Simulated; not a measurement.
# SiNi3: a trial structure relaxed, part 2 of 3

Where does SiNi3 go from the start given, structure reported for this formula (Pm-3m, No. 221)?

DFT r2SCAN, scalar-relativistic, plane waves, PAW. The steps go on from the part before.

**3. Rough relaxation on the coarse mesh**

The input, input.yaml:

```yaml
crystal:
  lattice:
    - [3.5511, 0.0, 0.0]
    - [0.0, 3.5511, 0.0]
    - [0.0, 0.0, 3.5511]
  atoms:
    - { symbol: Si, position: [0.0, 0.0, 0.0] }
    - { symbol: Ni, position: [0.0, 0.5, 0.5] }
    - { symbol: Ni, position: [0.5, 0.0, 0.5] }
    - { symbol: Ni, position: [0.5, 0.5, 0.0] }
basis:
  ecutwfc: 500
kpoints:
  mp_grid: { grid: [6, 6, 6] }
hamiltonian:
  xc: r2scan
scf:
  occupations: { method: gaussian, width: 0.1 }
  lower_state_search: "off"
output:
  forces: true
  stress: true
  eigenvalues: true
relax:
  adjacent_minimum: "off"
  f_tol: 0.04
  max_steps: 70
  cell: { stress_tol: 0.4 }
```

Started as:

```bash
dft run input.yaml --threads 1 --pin off --max-ram 3072MiB --backend cpu --events-out ev --progress --plain --runs-dir out
```

Log:

```text
Warning: RAYON_NUM_THREADS=1 ignored (pool sized by the plan → 1); use --threads N
Engine: dft, x86_64-unknown-linux-gnu
Pseudopotentials: kind: paw
Pseudopotential: Si, paw, valence charge 4, recommended cutoff 500 eV (meta_gga), Si.paw
Pseudopotential: Ni, paw, valence charge 18, recommended cutoff 500 eV (meta_gga), Ni.paw
Functional definition: r2SCAN
  parameter k0 = 0.174
  parameter k1 = 0.065
  parameter a1 = 4.9479
  exchange = r2scan_x(k0 = k0, k1 = k1, a1 = a1)
  correlation = r2scan_c
Crystal: 4 atoms, lattice volume = 44.780 Å³
Basis set: ecut = 500 eV, 1141 PW (Γ), exchange–correlation on 108×108×108 points (64 copies of the dense FFT grid, shifted against one another)
Bands: 35, of which v1, the nominal top of the filled ones, is band 29 counted from 1 (28 counted from 0)
Symmetry: 48 space group operations
Space group: Pm-3m (ITA 221), of the structure as read, at distance tolerance 3.6e-5 Å
k-points: 20 of 216
Non-local potential: Si, projectors of the file, l = 0: 2, l = 1: 2, l = 2: 2
Non-local potential: Ni, projectors of the file, l = 0: 3, l = 1: 2, l = 2: 3, l = 3: 1
PAW form: soft (Blöchl's): semilocal exchange-correlation on the pseudo side does not see the compensation charge
PAW frozen core: Si, regenerated for the run's functional (the file was generated under x = pbe(κ = 0.804, μ = 0.2195149727645171), c = pbe(β = 0.06672455060314922))
PAW frozen core: Ni, regenerated for the run's functional (the file was generated under x = pbe(κ = 0.804, μ = 0.2195149727645171), c = pbe(β = 0.06672455060314922))
PAW one-centre angular grid: Si, 302 points (default); XC on 160 Gauss nodes
PAW one-centre angular grid: Ni, 590 points (default); XC on 160 Gauss nodes
Initial density: superposition of atomic densities (neutral atoms: chi_scale 0, normalization atom), corrected by the library's trained network
Initial wavefunctions: pseudopotential atomic-orbital guess
Functional: x = r2scan, c = r2scan; τ floored in thin density (d = 2e-4 eV/Å³)
SCF iter   1: F=-18176.339087 eV  HF=-18176.396836 eV  |F-HF|=5.77e-2  |Δ(HF+E_count)|=         —  Δρ=2.80e-2  dr2=3.01e-1  dr2_τ=1.18e-1  ethr=1.77e-3  ⟨swp⟩=5.5  Hψ=2745  notcnv=0
preconditioner: auto → Kerker (q_TF=auto, 2.848 Å⁻¹)  [metal: Δε(μ)=0.051 eV  Ē_g=7.522 eV  σ=0.100 eV  W_gap=0.28  n_scr=18 (ndim 8)  ℏωp=32.4 eV  f_vac=0.000  D(μ)=1.73/eV (n_scr^D=18)]
SCF iter   2: F=-18176.504684 eV  HF=-18176.541967 eV  |F-HF|=3.73e-2  |Δ(HF+E_count)|=   1.45e-1  Δρ=9.47e-3  dr2=1.71e-2  dr2_τ=1.79e-3  ethr=5.20e-4  ⟨swp⟩=2.8  Hψ=1470  notcnv=0  defer=23
SCF iter   3: F=-18176.507245 eV  HF=-18176.533522 eV  |F-HF|=2.63e-2  |Δ(HF+E_count)|=   8.45e-3  Δρ=8.72e-3  dr2=3.28e-2  dr2_τ=5.46e-5  ethr=2.95e-5  ⟨swp⟩=2.0  Hψ=1423  notcnv=0  defer=23
SCF iter   4: F=-18176.527414 eV  HF=-18176.527855 eV  |F-HF|=4.40e-4  |Δ(HF+E_count)|=   5.67e-3  Δρ=2.67e-3  dr2=1.67e-3  dr2_τ=1.32e-5  ethr=2.95e-5  ⟨swp⟩=2.0  Hψ=1105  notcnv=0  defer=23
SCF iter   5: F=-18176.527989 eV  HF=-18176.528101 eV  |F-HF|=1.12e-4  |Δ(HF+E_count)|=   2.46e-4  Δρ=9.95e-4  dr2=2.76e-4  dr2_τ=5.10e-6  ethr=2.89e-6  ⟨swp⟩=2.0  Hψ=1175  notcnv=0  defer=23
SCF iter   6: F=-18176.528059 eV  HF=-18176.528079 eV  |F-HF|=2.07e-5  |Δ(HF+E_count)|=   2.15e-5  Δρ=3.36e-4  dr2=4.00e-5  dr2_τ=2.19e-7  ethr=4.75e-7  ⟨swp⟩=2.0  Hψ=1149  notcnv=0  defer=23
SCF iter   7: F=-18176.528076 eV  HF=-18176.528076 eV  |F-HF|=1.85e-7  |Δ(HF+E_count)|=   2.83e-6  Δρ=6.78e-5  dr2=1.24e-6  dr2_τ=2.20e-8  ethr=6.89e-8  ⟨swp⟩=2.0  Hψ=969  notcnv=0  defer=23
SCF iter   8: F=-18176.528077 eV  HF=-18176.528077 eV  |F-HF|=3.67e-8  |Δ(HF+E_count)|=   3.89e-7  Δρ=1.45e-5  dr2=6.75e-8  dr2_τ=1.52e-9  ethr=1.72e-10  ⟨swp⟩=7.7  Hψ=3716  notcnv=0
SCF 1 converged in 8 iterations: F = -18176.528077 eV  dr2 = 6.75e-8
relax step   1: F+E_penalty+E_count = -18176.52807691 eV  Δ(F+E_penalty+E_count) = +0.000e0 eV  max|allowed force component| = 5.036e-29 eV/Å  Δτ_max = 0.0000 Å  P = -14.871 GPa  Ω = 44.780 Å³  (8 SCF iters, dr2 threshold 1.00e-7 eV, accepted)
Crystal: 4 atoms, lattice volume = 42.917 Å³
Basis set: ecut = 500 eV, 1045 PW (Γ), exchange–correlation on 108×108×108 points (64 copies of the dense FFT grid, shifted against one another)
Initial density: handed on by an earlier stage of this run
Initial wavefunctions: those handed on with the density
iter 1 solved again at ethr=3.54e-5 eV; its pass at ethr=3.10e-3 eV (dr2=2.05e-2 eV) is discarded
SCF iter   1: F=-18176.640614 eV  HF=-18176.581526 eV  |F-HF|=5.91e-2  |Δ(HF+E_count)|=         —  Δρ=9.51e-3  dr2=2.12e-2  dr2_τ=5.17e-2  ethr=3.54e-5  ⟨swp⟩=1.9  Hψ=3588  notcnv=0
preconditioner: auto → Kerker (q_TF=auto, 2.869 Å⁻¹)  [metal: Δε(μ)=0.083 eV  Ē_g=7.722 eV  σ=0.100 eV  W_gap=0.44  n_scr=18 (ndim 8)  ℏωp=33.1 eV  f_vac=0.001  D(μ)=1.59/eV (n_scr^D=18)]
SCF iter   2: F=-18176.643693 eV  HF=-18176.661577 eV  |F-HF|=1.79e-2  |Δ(HF+E_count)|=   8.01e-2  Δρ=8.10e-3  dr2=1.60e-2  dr2_τ=2.20e-4  ethr=3.54e-5  ⟨swp⟩=2.0  Hψ=1459  notcnv=0
SCF iter   3: F=-18176.658320 eV  HF=-18176.658650 eV  |F-HF|=3.30e-4  |Δ(HF+E_count)|=   2.93e-3  Δρ=1.11e-3  dr2=4.65e-4  dr2_τ=6.94e-6  ethr=2.77e-5  ⟨swp⟩=2.1  Hψ=1179  notcnv=0  defer=6
SCF iter   4: F=-18176.658575 eV  HF=-18176.658646 eV  |F-HF|=7.12e-5  |Δ(HF+E_count)|=   3.27e-6  Δρ=5.84e-4  dr2=1.35e-4  dr2_τ=1.40e-6  ethr=8.01e-7  ⟨swp⟩=2.4  Hψ=1333  notcnv=0  defer=6
SCF iter   5: F=-18176.658574 eV  HF=-18176.658645 eV  |F-HF|=7.05e-5  |Δ(HF+E_count)|=   1.78e-6  Δρ=4.71e-4  dr2=6.76e-5  dr2_τ=4.24e-7  ethr=2.33e-7  ⟨swp⟩=2.2  Hψ=1293  notcnv=0  defer=6
SCF iter   6: F=-18176.658634 eV  HF=-18176.658634 eV  |F-HF|=2.29e-7  |Δ(HF+E_count)|=   1.08e-5  Δρ=6.79e-5  dr2=1.63e-6  dr2_τ=1.73e-8  ethr=1.17e-7  ⟨swp⟩=2.0  Hψ=902  notcnv=0  defer=6
SCF iter   7: F=-18176.658633 eV  HF=-18176.658634 eV  |F-HF|=9.87e-7  |Δ(HF+E_count)|=   3.07e-7  Δρ=8.71e-5  dr2=1.81e-6  dr2_τ=5.62e-9  ethr=6.90e-10  ⟨swp⟩=7.5  Hψ=3488  notcnv=0
SCF iter   8: F=-18176.658634 eV  HF=-18176.658634 eV  |F-HF|=4.34e-7  |Δ(HF+E_count)|=   9.67e-8  Δρ=5.43e-5  dr2=6.77e-7  dr2_τ=2.29e-9  ethr=2.82e-9  ⟨swp⟩=1.0  Hψ=687  notcnv=0
SCF iter   9: F=-18176.658634 eV  HF=-18176.658634 eV  |F-HF|=1.35e-7  |Δ(HF+E_count)|=   6.24e-8  Δρ=2.95e-5  dr2=1.97e-7  dr2_τ=5.30e-10  ethr=6.90e-10  ⟨swp⟩=4.7  Hψ=2639  notcnv=0
SCF 2 converged in 9 iterations: F = -18176.658634 eV  dr2 = 1.97e-7
relax step   2: F+E_penalty+E_count = -18176.65863381 eV  Δ(F+E_penalty+E_count) = -1.306e-1 eV  max|allowed force component| = 2.647e-29 eV/Å  Δτ_max = 0.0000 Å  P = -6.969 GPa  Ω = 42.917 Å³  energy of the carried Pulay correction = +1.581e-3 eV  (9 SCF iters, dr2 threshold 4.00e-7 eV, accepted)
Crystal: 4 atoms, lattice volume = 41.399 Å³
Basis set: ecut = 500 eV, 1021 PW (Γ), exchange–correlation on 108×108×108 points (64 copies of the dense FFT grid, shifted against one another)
iter 1 solved again at ethr=2.62e-5 eV; its pass at ethr=3.10e-3 eV (dr2=1.52e-2 eV) is discarded
SCF iter   1: F=-18176.675538 eV  HF=-18176.633348 eV  |F-HF|=4.22e-2  |Δ(HF+E_count)|=         —  Δρ=8.31e-3  dr2=1.56e-2  dr2_τ=3.83e-2  ethr=2.62e-5  ⟨swp⟩=1.9  Hψ=3707  notcnv=0
preconditioner: auto → Kerker (q_TF=auto, 2.886 Å⁻¹)  [metal: Δε(μ)=0.087 eV  Ē_g=7.991 eV  σ=0.100 eV  W_gap=0.46  n_scr=18 (ndim 8)  ℏωp=33.7 eV  f_vac=0.001  D(μ)=1.52/eV (n_scr^D=18)]
SCF iter   2: F=-18176.678852 eV  HF=-18176.690745 eV  |F-HF|=1.19e-2  |Δ(HF+E_count)|=   5.74e-2  Δρ=6.78e-3  dr2=1.05e-2  dr2_τ=1.66e-4  ethr=2.62e-5  ⟨swp⟩=2.0  Hψ=1455  notcnv=0
SCF iter   3: F=-18176.688572 eV  HF=-18176.688750 eV  |F-HF|=1.78e-4  |Δ(HF+E_count)|=   1.99e-3  Δρ=9.33e-4  dr2=2.74e-4  dr2_τ=4.78e-6  ethr=1.81e-5  ⟨swp⟩=2.0  Hψ=1145  notcnv=0  defer=1
SCF iter   4: F=-18176.688729 eV  HF=-18176.688759 eV  |F-HF|=3.00e-5  |Δ(HF+E_count)|=   8.40e-6  Δρ=4.30e-4  dr2=7.64e-5  dr2_τ=1.07e-6  ethr=4.72e-7  ⟨swp⟩=2.1  Hψ=1222  notcnv=0  defer=1
SCF iter   5: F=-18176.688710 eV  HF=-18176.688764 eV  |F-HF|=5.32e-5  |Δ(HF+E_count)|=   5.04e-6  Δρ=4.30e-4  dr2=5.35e-5  dr2_τ=2.84e-7  ethr=1.32e-7  ⟨swp⟩=2.0  Hψ=1277  notcnv=0  defer=1
SCF iter   6: F=-18176.688755 eV  HF=-18176.688755 eV  |F-HF|=2.29e-7  |Δ(HF+E_count)|=   8.67e-6  Δρ=3.74e-5  dr2=7.55e-7  dr2_τ=1.34e-8  ethr=9.22e-8  ⟨swp⟩=2.1  Hψ=894  notcnv=0  defer=1
SCF iter   7: F=-18176.688755 eV  HF=-18176.688755 eV  |F-HF|=4.52e-7  |Δ(HF+E_count)|=   1.80e-7  Δρ=6.07e-5  dr2=8.43e-7  dr2_τ=2.44e-9  ethr=6.90e-10  ⟨swp⟩=7.2  Hψ=3508  notcnv=0
SCF iter   8: F=-18176.688755 eV  HF=-18176.688755 eV  |F-HF|=1.86e-7  |Δ(HF+E_count)|=   5.20e-8  Δρ=3.67e-5  dr2=2.97e-7  dr2_τ=1.02e-9  ethr=6.90e-10  ⟨swp⟩=3.5  Hψ=2682  notcnv=0
SCF 3 converged in 8 iterations: F = -18176.688755 eV  dr2 = 2.97e-7
relax step   3: F+E_penalty+E_count = -18176.68875491 eV  Δ(F+E_penalty+E_count) = -3.012e-2 eV  max|allowed force component| = 3.561e-29 eV/Å  Δτ_max = 0.0000 Å  P = +1.174 GPa  Ω = 41.399 Å³  energy of the carried Pulay correction = +2.920e-3 eV  (8 SCF iters, dr2 threshold 4.00e-7 eV, accepted)
Crystal: 4 atoms, lattice volume = 41.600 Å³
iter 1 solved again at ethr=8.22e-7 eV; its pass at ethr=3.10e-3 eV (dr2=4.77e-4 eV) is discarded
SCF iter   1: F=-18176.689033 eV  HF=-18176.688253 eV  |F-HF|=7.80e-4  |Δ(HF+E_count)|=         —  Δρ=1.19e-3  dr2=3.24e-4  dr2_τ=7.16e-4  ethr=8.22e-7  ⟨swp⟩=2.0  Hψ=3302  notcnv=0
preconditioner: auto → Kerker (q_TF=auto, 2.884 Å⁻¹)  [metal: Δε(μ)=0.085 eV  Ē_g=7.948 eV  σ=0.100 eV  W_gap=0.45  n_scr=18 (ndim 8)  ℏωp=33.6 eV  f_vac=0.001  D(μ)=1.54/eV (n_scr^D=18)]
SCF iter   2: F=-18176.689080 eV  HF=-18176.689354 eV  |F-HF|=2.74e-4  |Δ(HF+E_count)|=   1.10e-3  Δρ=1.04e-3  dr2=2.47e-4  dr2_τ=3.46e-6  ethr=5.59e-7  ⟨swp⟩=2.0  Hψ=1237  notcnv=0
SCF iter   3: F=-18176.689303 eV  HF=-18176.689308 eV  |F-HF|=4.91e-6  |Δ(HF+E_count)|=   4.59e-5  Δρ=1.62e-4  dr2=6.39e-6  dr2_τ=9.62e-8  ethr=4.25e-7  ⟨swp⟩=2.0  Hψ=976  notcnv=0
SCF iter   4: F=-18176.689308 eV  HF=-18176.689308 eV  |F-HF|=2.69e-7  |Δ(HF+E_count)|=   2.01e-7  Δρ=5.38e-5  dr2=1.11e-6  dr2_τ=1.85e-8  ethr=1.10e-8  ⟨swp⟩=2.3  Hψ=1214  notcnv=0
SCF iter   5: F=-18176.689308 eV  HF=-18176.689309 eV  |F-HF|=1.00e-6  |Δ(HF+E_count)|=   2.91e-7  Δρ=6.02e-5  dr2=1.03e-6  dr2_τ=5.43e-9  ethr=6.90e-10  ⟨swp⟩=7.0  Hψ=3595  notcnv=0
SCF iter   6: F=-18176.689309 eV  HF=-18176.689309 eV  |F-HF|=3.41e-9  |Δ(HF+E_count)|=   1.66e-7  Δρ=4.83e-6  dr2=1.18e-8  dr2_τ=2.62e-10  ethr=6.90e-10  ⟨swp⟩=3.8  Hψ=2878  notcnv=0
SCF 4 converged in 6 iterations: F = -18176.689309 eV  dr2 = 1.18e-8
relax step   4: F+E_penalty+E_count = -18176.68930861 eV  Δ(F+E_penalty+E_count) = -5.537e-4 eV  max|allowed force component| = 1.603e-29 eV/Å  Δτ_max = 0.0000 Å  P = -0.004 GPa  Ω = 41.600 Å³  energy of the carried Pulay correction = +2.739e-3 eV  (6 SCF iters, dr2 threshold 4.00e-7 eV, accepted)
Initial wavefunctions: pseudopotential atomic-orbital guess (no wavefunctions were taken with the density)
iter 1 solved again at ethr=1.41e-7 eV; its pass at ethr=3.10e-3 eV (dr2=8.17e-5 eV) is discarded
SCF iter   1: F=-18176.687168 eV  HF=-18176.687169 eV  |F-HF|=9.94e-7  |Δ(HF+E_count)|=         —  Δρ=2.03e-4  dr2=4.27e-6  dr2_τ=6.27e-6  ethr=1.41e-7  ⟨swp⟩=3.9  Hψ=4794  notcnv=0
preconditioner: auto → Kerker (q_TF=auto, 2.884 Å⁻¹)  [metal: Δε(μ)=0.085 eV  Ē_g=7.949 eV  σ=0.100 eV  W_gap=0.45  n_scr=18 (ndim 8)  ℏωp=33.6 eV  f_vac=0.001  D(μ)=1.54/eV (n_scr^D=18)]
SCF iter   2: F=-18176.687153 eV  HF=-18176.687169 eV  |F-HF|=1.61e-5  |Δ(HF+E_count)|=   2.59e-7  Δρ=3.49e-4  dr2=2.90e-5  dr2_τ=5.96e-7  ethr=7.37e-9  ⟨swp⟩=2.0  Hψ=1286  notcnv=0
SCF iter   3: F=-18176.687162 eV  HF=-18176.687167 eV  |F-HF|=5.15e-6  |Δ(HF+E_count)|=   1.30e-6  Δρ=1.26e-4  dr2=2.44e-6  dr2_τ=2.60e-7  ethr=7.37e-9  ⟨swp⟩=2.0  Hψ=1287  notcnv=0
SCF iter   4: F=-18176.687166 eV  HF=-18176.687166 eV  |F-HF|=1.40e-7  |Δ(HF+E_count)|=   1.30e-6  Δρ=3.49e-5  dr2=2.14e-7  dr2_τ=2.48e-9  ethr=4.20e-9  ⟨swp⟩=2.0  Hψ=1226  notcnv=0
SCF iter   5: F=-18176.687166 eV  HF=-18176.687166 eV  |F-HF|=1.55e-8  |Δ(HF+E_count)|=   2.49e-7  Δρ=1.10e-5  dr2=3.05e-8  dr2_τ=8.41e-10  ethr=3.68e-10  ⟨swp⟩=2.0  Hψ=1127  notcnv=0
SCF iter   6: F=-18176.687166 eV  HF=-18176.687166 eV  |F-HF|=6.55e-11  |Δ(HF+E_count)|=   1.26e-9  Δρ=1.37e-6  dr2=4.22e-10  dr2_τ=9.98e-12  ethr=4.41e-12  ⟨swp⟩=4.3  Hψ=3540  notcnv=0
SCF 5 converged in 6 iterations: F = -18176.687166 eV  dr2 = 4.22e-10
relax step   5: F+E_penalty+E_count = -18176.68716639 eV  Δ(F+E_penalty+E_count) = +2.142e-3 eV  max|allowed force component| = 7.198e-30 eV/Å  Δτ_max = 0.0000 Å  P = -0.066 GPa  Ω = 41.600 Å³  stress off target by 6.59e-2 GPa  SCF on the basis re-selected at this cell (its energy is not comparable with the rows above)  (6 SCF iters)
basis re-selected at this cell: Δ(F+E_penalty+E_count) = +2.142e-3 eV, ΔP = -0.062 GPa vs the last step (what re-selecting the basis moved, of the pressure what is left beyond the Pulay correction that the steps carried, after the strain that the cell walked since its last selection, with what the two solves' SCF thresholds leave and, on support functions, any second-order correction that the steps lacked; it is no measure of the basis error at this ecutwfc). This SCF's stress stands 6.59e-2 GPa from its target on what of the cell is left free (relax.cell.stress_tol is 4.00e-1 GPa) and its largest allowed force component is 7.20e-30 eV/Å (relax.f_tol is 4.00e-2 eV/Å): within both
SCF converged after 6 iterations
Free energy (F): -18176.687166 eV
Harris-Foulkes:  -18176.687166 eV  (|F-HF|=6.55e-11)
Internal energy: -18176.679487 eV  (E = F + TS)
E sigma→0 (E₀):  -18176.683327 eV
Entropy (-TS):   -0.007679 eV (-1.920 meV/atom)
Fermi energy:    18.119303 eV
--- Per-component energies (eV) ---
  E_band       = -881.681485
  E_kinetic    = 897.928283
  E_local      = -11486.728238  (includes V_loc(G=0)·N_el)
  E_nonlocal   = 1945.733954
  E_hartree    = 4914.964691
  E_xc         = -292.220533
  E_vxc        = -407.994200  (∫ρ·V_xc dr)
  E_paw        = -5454.568857  (= ΣΔE_a)
  E_vpaw       = -1689.365391  (= ΣTr[D̂ρ^β])
  E_aug_tail   = 0.000712  (compensation charges beyond the density's cutoff)
  E_vtau       = 28.812172  (kinetic-family band-sum trace: ∫τ·v_τ [+ j·A + Jᵃ·Aᵃ] dr)
  E_ewald      = -8700.812862
  E_core_change = -0.976639  (= ΣΔE_core)
  E_smearing   = -0.007679  (= −TS)
  E_closure    = -0.000000  (closes the sum)
  Σ components = -18176.687166   (vs F -18176.687166, Δ=0.00e0)
--- Forces (eV/Å), atoms counted from 1 ---
  atom   1  Si     0.00000000     0.00000000    -0.00000000
  atom   2  Ni     0.00000000     0.00000000    -0.00000000
  atom   3  Ni     0.00000000    -0.00000000     0.00000000
  atom   4  Ni     0.00000000     0.00000000     0.00000000
  max |Σ_I F_I| component: 1.10e-29 eV/Å
--- Stress (GPa, compression-positive) ---
       -0.065941       0.000000       0.000000
        0.000000      -0.065941       0.000000
        0.000000       0.000000      -0.065941
  P = ⅓ Tr σ = -0.0659 GPa (-0.659 kbar)
--- Band table (eV; the first three rows and the last of 20) ---
  k-point 0: bands = ["-88.8104", "-88.7671", "-88.7671", "-47.8128", "-47.8128", "-47.8128", "-47.7417", "-47.7417", "-47.7417", "-47.5718", "-47.5718", "-47.5718", "5.2464", "12.7285", "13.6331", "13.6331", "14.2301", "14.2301", "14.2301", "16.4102", "16.4102", "16.4102", "17.0349", "17.0349", "17.0349", "17.3341", "17.3341", "17.7402", "18.1541", "18.1541", "18.1541", "23.6871", "24.7963", "24.7963", "29.5067"]
  k-point 1: bands = ["-88.8078", "-88.7696", "-88.7671", "-47.8067", "-47.8067", "-47.8044", "-47.7438", "-47.7438", "-47.7423", "-47.5815", "-47.5759", "-47.5759", "5.5958", "12.6497", "13.2405", "13.8768", "14.1866", "14.1866", "14.3338", "15.9305", "15.9305", "16.2964", "16.3392", "17.2065", "17.2065", "17.2681", "17.3361", "17.5991", "18.1544", "18.8012", "18.8012", "24.0459", "24.7025", "26.0593", "28.1922"]
  k-point 2: bands = ["-88.8012", "-88.7762", "-88.7670", "-47.7919", "-47.7919", "-47.7852", "-47.7501", "-47.7501", "-47.7434", "-47.6034", "-47.5845", "-47.5845", "6.5705", "11.0193", "13.5165", "14.0482", "14.0482", "14.4808", "14.5898", "15.6890", "15.6890", "15.9599", "16.0199", "16.8808", "16.9065", "16.9065", "17.1309", "17.4123", "18.1551", "20.4534", "20.4534", "24.0921", "24.4763", "25.5283", "25.5283"]
  k-point 19: bands = ["-88.7813", "-88.7813", "-88.7813", "-47.8375", "-47.8375", "-47.8375", "-47.7718", "-47.6788", "-47.6788", "-47.6788", "-47.5376", "-47.5376", "9.3862", "13.4657", "13.4657", "13.4657", "13.9341", "13.9341", "13.9341", "15.6972", "15.6972", "15.6972", "16.4373", "16.4373", "16.4373", "16.7369", "16.7369", "17.4784", "17.8756", "17.8756", "17.8756", "19.6429", "22.4467", "22.4467", "22.4467"]
--- Relaxed structure (4 steps of the walk, 4 accepted, 1 SCFs on fresh bases) ---
  F+E_penalty+E_count = -18176.68716639 eV   max|allowed force component| = 7.198e-30 eV/Å   (the final SCF, on the basis selected at the relaxed cell)
  cell:  # Å, volume = 41.6001 Å³
    - [3.4649601049394256, -4.172848212839012e-34, 6.419766481290786e-35]
    - [-4.172848212839012e-34, 3.4649601049394256, 0.0]
    - [6.419766481290786e-35, 0.0, 3.4649601049394256]
  atoms:
    - { symbol: Si, position: [-3.954616647718639e-36, 2.8600352541953164e-36, 4.110541107623188e-48] }
    - { symbol: Ni, position: [5.649452354263175e-37, 0.5, 0.5] }
    - { symbol: Ni, position: [0.5, -5.296361581779257e-37, 0.5] }
    - { symbol: Ni, position: [0.5, 0.5, 5.649452353825216e-37] }
```

It took 10 s on 1 thread of AMD EPYC 9R45 (Zen 5), shared host; peak memory 0.47 GiB.

The steps of the relaxation:

```csv
step,E - E(step 1) (eV/cell),largest force component (eV/Å),pressure (GPa),volume (Å³)
1,0.0000,0.0000,-14.87,44.78
2,-0.1306,0.0000,-6.97,42.92
3,-0.1607,0.0000,1.17,41.40
4,-0.1612,0.0000,0.00,41.60
5,-0.1591,0.0000,-0.07,41.60
```

Step 1 is the start. Step 5 repeats the geometry before it on a plane-wave basis chosen anew for that cell, so its energy need not be comparable with the rows above.

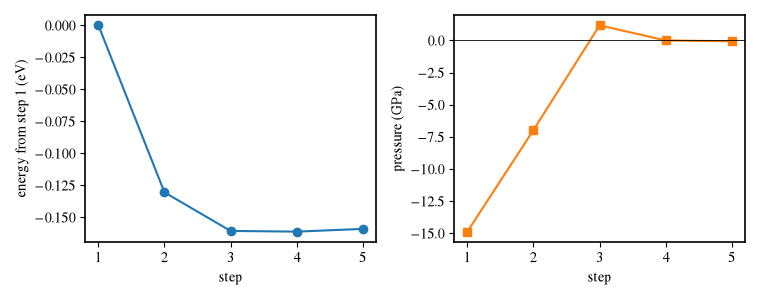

Energy and pressure along the relaxation.

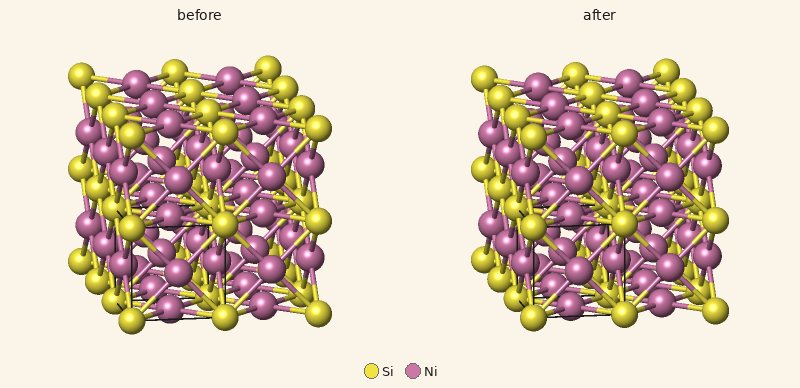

Before and after, at one scale.

|  | before | after | change |
| --- | --- | --- | --- |
| a (Å) | 3.551 | 3.465 | -2.4 % |
| b (Å) | 3.551 | 3.465 | -2.4 % |
| c (Å) | 3.551 | 3.465 | -2.4 % |
| volume (Å³/atom) | 11.20 | 10.40 | -7.1 % |
| shortest distance (Å) | 2.511 | 2.450 | -2.4 % |
| space group (0.01 Å) | Pm-3m | Pm-3m | same |

The run keeps the 48 symmetry operations of the start, so it could not have lowered the symmetry.

(Continued in part 3 of 3.)
